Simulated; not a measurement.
## Run report: YN, field-gradient calculation

The run: field-gradient calculation of YN (2 atoms in the cell). Method and program: DFT, LDA, PAW with the program's default frozen-core files, scalar-relativistic, no spin polarisation.

The structure derives from an entry of the Crystallography Open Database. It belongs to a series of runs on one base structure; here: equal xy, yz and zx shear strains of -1 %, PAW files.

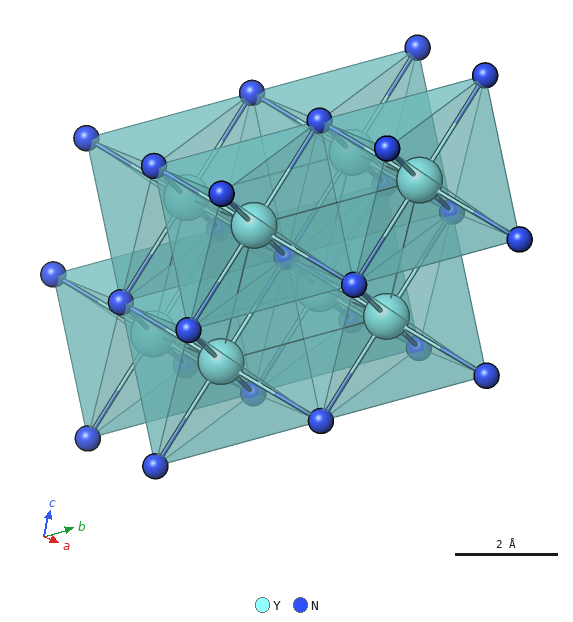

*The structure (polyhedral view of the cell of the calculation, seen slightly off an axis; polyhedra are completed across the faces of the cell).*

### Results in brief

```tsv
quantity	value
outcome	converged
space group (tolerance 0.01 Å)	R-3m (166)
electrons treated	16
free energy	−4123.2199 eV
Fermi energy	11.797 eV
pressure	−5.98 GPa
field gradient V_zz (10²¹ V/m²)	Y 0.54, N −0.0857
largest force (length of the vector)	under 0.001 eV/Å
hardware	1 thread of Arm Neoverse V1, 24 GiB of memory available, shared host
wall time	4.4 s
peak memory	0.37 GiB
```

### Notes

Warnings of the run: the field gradients leave out spin–orbit coupling. The cell is under a tension of 6.0 GPa at this level, so it is not at its equilibrium volume.

### Input file
```yaml
crystal:
  lattice:
    - [-0.024385, 2.4263075, 2.4263075]
    - [2.4263075, -0.024385, 2.4263075]
    - [2.4263075, 2.4263075, -0.024385]
  atoms:
    - { symbol: "Y", position: [0.0, 0.0, 0.0] }
    - { symbol: "N", position: [0.5, 0.5, 0.5] }
kpoints:
  mp_grid: { grid: [11, 11, 11] }
scf:
  occupations: { method: fermi_dirac, width: 0.03 }
hamiltonian:
  xc: lda
  pseudopotentials: { kind: paw }
output:
  forces: true
  stress: true
  eigenvalues: true
  efg: { contact_densities: true }
  write_density: true
  write_potential: true
  elf: true
  volumetric_format: npy
```

Command:
```bash
dft run input.yaml --threads 1 --pin off --max-ram 3072MiB --backend cpu --events-out ev --progress --plain --runs-dir out
```

### Output
```
Y: output.efg is read without spin–orbit coupling, which moves field gradients at and beside such atoms by some per cent and up to a factor of two; PAW files take it under magnetization.noncollinear and magnetization.spin_orbit
Engine: dft, aarch64-unknown-linux-gnu
Pseudopotentials: kind: paw
Pseudopotential: Y, paw, valence charge 11, recommended cutoff 420 eV (normal), Y.paw
Pseudopotential: N, paw, valence charge 5, recommended cutoff 420 eV (normal), N.paw
Functional definition: SPW92
  exchange = slater_x
  correlation = pw_c
Crystal: 2 atoms, lattice volume = 28.998 Å³
Basis set: ecut = 420 eV, 543 PW (Γ)
Bands: 12, of which v1, the nominal top of the filled ones, is band 8 counted from 1 (7 counted from 0)
Symmetry: 12 space group operations
Space group: R-3m (ITA 166), of the structure as read, at distance tolerance 3.1e-5 Å
k-points: 146 of 1331
Non-local potential: Y, projectors of the file, l = 0: 3, l = 1: 2, l = 2: 2, l = 3: 1
Non-local potential: N, projectors of the file, l = 0: 2, l = 1: 2, l = 2: 1
PAW form: soft (Blöchl's): semilocal exchange-correlation on the pseudo side does not see the compensation charge
PAW frozen core: Y, regenerated for the run's functional, and the local potential with it (the file was generated under x = pbe(κ = 0.804, μ = 0.2195149727645171), c = pbe(β = 0.06672455060314922))
PAW frozen core: N, regenerated for the run's functional, and the local potential with it (the file was generated under x = pbe(κ = 0.804, μ = 0.2195149727645171), c = pbe(β = 0.06672455060314922))
PAW one-centre angular grid: Y, 590 points (default); XC on 64 Gauss nodes
PAW one-centre angular grid: N, 110 points (default); XC on 64 Gauss nodes
Initial density: superposition of atomic densities (neutral atoms: chi_scale 0, normalization atom), corrected by the library's trained network
Initial wavefunctions: pseudopotential atomic-orbital guess
Functional: x = slater, c = lda
SCF iter   1: F=—  HF=-4123.230965 eV  |F-HF|=—  |Δ(HF+E_count)|=         —  Δρ=1.27e-2  dr2=5.55e-2  ethr=1.77e-3  ⟨swp⟩=5.8  Hψ=9264  notcnv=0
preconditioner: auto → none  [insulator: Δε(μ)=0.108 eV  Ē_g=16.866 eV  σ=0.030 eV  W_gap=0.52  n_scr=8 (ndim 8)  ℏωp=25.8 eV  f_vac=0.000  D(μ)=0.11/eV (n_scr^D=0)  ε∞_Penn≈3.3]
SCF iter   2: F=—  HF=-4123.220668 eV  |F-HF|=—  |Δ(HF+E_count)|=   1.03e-2  Δρ=3.56e-3  dr2=3.55e-3  ethr=3.47e-4  ⟨swp⟩=1.5  Hψ=2992  notcnv=0
SCF iter   3: F=—  HF=-4123.219941 eV  |F-HF|=—  |Δ(HF+E_count)|=   7.27e-4  Δρ=8.01e-4  dr2=8.65e-5  ethr=2.22e-5  ⟨swp⟩=2.2  Hψ=2114  notcnv=0
SCF iter   4: F=—  HF=-4123.219930 eV  |F-HF|=—  |Δ(HF+E_count)|=   1.00e-5  Δρ=1.13e-4  dr2=2.07e-6  ethr=5.41e-7  ⟨swp⟩=1.6  Hψ=2069  notcnv=0
iter 5 did not close the SCF: its close was put off for the readings that it lacked (scf_convergence_deferred on its scf_iter line)
SCF iter   5: F=-4123.219931 eV  HF=-4123.219931 eV  |F-HF|=2.50e-9  |Δ(HF+E_count)|=   2.84e-7  Δρ=1.33e-5  dr2=3.83e-8  ethr=1.29e-8  ⟨swp⟩=2.4  Hψ=2456  notcnv=0
SCF iter   6: F=-4123.219931 eV  HF=-4123.219931 eV  |F-HF|=9.09e-13  |Δ(HF+E_count)|=   2.69e-9  Δρ=5.70e-7  dr2=4.00e-11  ethr=2.39e-10  ⟨swp⟩=5.2  Hψ=8537  notcnv=0
SCF 1 converged in 6 iterations: F = -4123.219931 eV  dr2 = 4.00e-11
  greatest PAW one-centre occupation: 0.992 electrons in one spin orbital (limit 2), on the Y atom at site 0 (counted from 0), in its partial waves of l = 0
SCF converged after 6 iterations
Free energy (F): -4123.219931 eV
Harris-Foulkes:  -4123.219931 eV  (|F-HF|=9.09e-13)
Internal energy: -4123.219795 eV  (E = F + TS)
E sigma→0 (E₀):  -4123.219863 eV
Entropy (-TS):   -0.000136 eV (-0.068 meV/atom)
Fermi energy:    11.796771 eV
--- Per-component energies (eV) ---
  E_band       = -52.042902
  E_kinetic    = 436.859215
  E_local      = -604.825998  (includes V_loc(G=0)·N_el)
  E_nonlocal   = 100.121318
  E_hartree    = 184.452583
  E_xc         = -233.091423
  E_vxc        = -277.030733  (∫ρ·V_xc dr)
  E_paw        = -2841.936994  (= ΣΔE_a)
  E_vpaw       = -76.071861  (= ΣTr[D̂ρ^β])
  E_aug_tail   = 0.000090  (compensation charges beyond the density's cutoff)
  E_ewald      = -1165.208216
  E_core_change = 0.409630  (= ΣΔE_core)
  E_smearing   = -0.000136  (= −TS)
  E_closure    = 0.000000  (closes the sum)
  Σ components = -4123.219931   (vs F -4123.219931, Δ=0.00e0)
--- Forces (eV/Å), atoms counted from 1 ---
  atom   1  Y      0.00000000     0.00000000    -0.00000000
  atom   2  N     -0.00000000     0.00000000    -0.00000000
  max |Σ_I F_I| component: 3.35e-30 eV/Å
--- Stress (GPa, compression-positive) ---
       -5.982706       1.242995       1.242995
        1.242995      -5.982706       1.242995
        1.242995       1.242995      -5.982706
  P = ⅓ Tr σ = -5.9827 GPa (-59.827 kbar)
--- PAW observables at the nuclei: V_zz in 10²¹ V/m², potentials from the cell's mean, atoms counted from 1 ---
  atom   1  Y  V_zz =    +0.535412   η = 0.0000   by run symmetry: allowed
            electrostatic potential = -5719.933196 V   contact ρ = 441925.715923 e/Å³
  atom   2  N  V_zz =    -0.085743   η = 0.0000   by run symmetry: allowed
            electrostatic potential = -520.546735 V   contact ρ = 1391.954569 e/Å³
--- Band table (eV; the first three rows and the last of 146) ---
  k-point 0: bands = ["-28.8591", "-8.5492", "-8.5492", "-8.5389", "-0.9647", "11.7191", "11.7191", "11.7817", "14.7460", "14.7460", "14.9326", "15.9640"]
  k-point 1: bands = ["-28.8493", "-8.6562", "-8.5555", "-8.5475", "-0.8140", "11.1882", "11.4226", "11.4890", "14.8469", "14.9566", "15.1311", "16.4310"]
  k-point 2: bands = ["-28.8229", "-8.9305", "-8.5722", "-8.5674", "-0.4192", "10.1055", "10.7948", "10.8778", "15.0615", "15.5122", "15.6755", "17.4827"]
  k-point 145: bands = ["-28.7213", "-9.7005", "-8.7057", "-8.6572", "0.7816", "7.7870", "9.4507", "9.5052", "17.2854", "17.3335", "18.1200", "19.4537"]
```

### File rho_z.tsv
```
# z_ang	rho[e/angstrom^3]
# format = dft-planar-average/11
# lattice	-0.024385000	2.426307500	2.426307500
# lattice	2.426307500	-0.024385000	2.426307500
# lattice	2.426307500	2.426307500	-0.024385000
# sites	2
# site	39	0.000000000	0.000000000	0.000000000
# site	7	2.414115000	2.414115000	2.414115000
0.000000	7.560791e-1
0.142975	7.459129e-1
0.285950	7.120403e-1
0.428925	6.506817e-1
0.571901	5.687350e-1
0.714876	4.859300e-1
0.857851	4.253952e-1
1.000826	4.030176e-1
1.143801	4.218621e-1
1.286776	4.690526e-1
1.429752	5.204998e-1
1.572727	5.559970e-1
1.715702	5.680397e-1
1.858677	5.559970e-1
2.001652	5.204998e-1
2.144627	4.690526e-1
2.287602	4.218621e-1
2.430578	4.030176e-1
2.573553	4.253952e-1
2.716528	4.859300e-1
2.859503	5.687350e-1
3.002478	6.506817e-1
3.145453	7.120403e-1
3.288428	7.459129e-1
```

### File v_z.tsv
```
# z_ang	v_es[eV]	v_tot[eV]
# format = dft-planar-average/11
# xc	lda
# density_cutoff_ev	1680
# datasets	Y=:simpson_from_first_knot:soft:shift=-1529426	N=:simpson_from_first_knot:soft:shift=-528844
# lattice	-0.024385000	2.426307500	2.426307500
# lattice	2.426307500	-0.024385000	2.426307500
# lattice	2.426307500	2.426307500	-0.024385000
# sites	2
# site	39	0.000000000	0.000000000	0.000000000
# site	7	2.414115000	2.414115000	2.414115000
0.000000	-1.383849e0	-1.397606e1
0.142975	-1.088201e0	-1.363052e1
0.285950	-2.221773e-1	-1.261615e1
0.428925	1.163321e0	-1.099646e1
0.571901	2.955196e0	-8.920238e0
0.714876	4.991556e0	-6.604156e0
0.857851	6.878498e0	-4.495702e0
1.000826	8.103364e0	-3.137708e0
1.143801	8.480461e0	-2.714631e0
1.286776	8.152322e0	-3.059629e0
1.429752	7.507203e0	-3.750409e0
1.572727	6.963935e0	-4.335809e0
1.715702	6.759583e0	-4.556735e0
1.858677	6.963935e0	-4.335809e0
2.001652	7.507203e0	-3.750409e0
2.144627	8.152322e0	-3.059629e0
2.287602	8.480461e0	-2.714631e0
2.430578	8.103364e0	-3.137708e0
2.573553	6.878498e0	-4.495702e0
2.716528	4.991556e0	-6.604156e0
2.859503	2.955196e0	-8.920238e0
3.002478	1.163321e0	-1.099646e1
3.145453	-2.221773e-1	-1.261615e1
3.288428	-1.088201e0	-1.363052e1
```

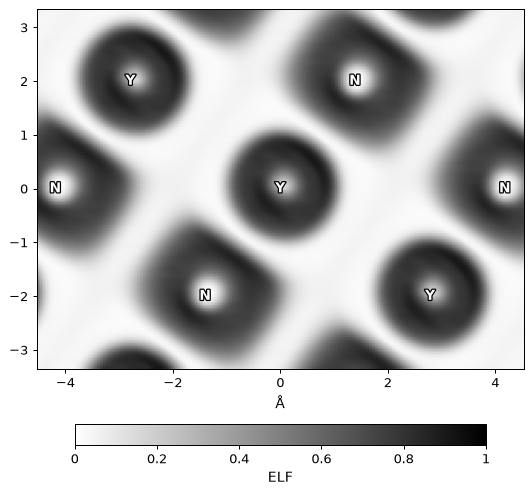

*ELF on the (110) plane of the conventional cell.*

Atoms in the plane: Y and N. Y–N (2.44 Å): the ELF peaks at about 0.80 in the valence shell of N, 0.7 Å from its nucleus, and drops to about 0.15 between the two atoms. The strong features right at Y lie inside the PAW spheres (semicore, d or f shells) and say nothing about bonding. Core electrons are frozen (PAW), so the fields are smoothed inside the atomic spheres.
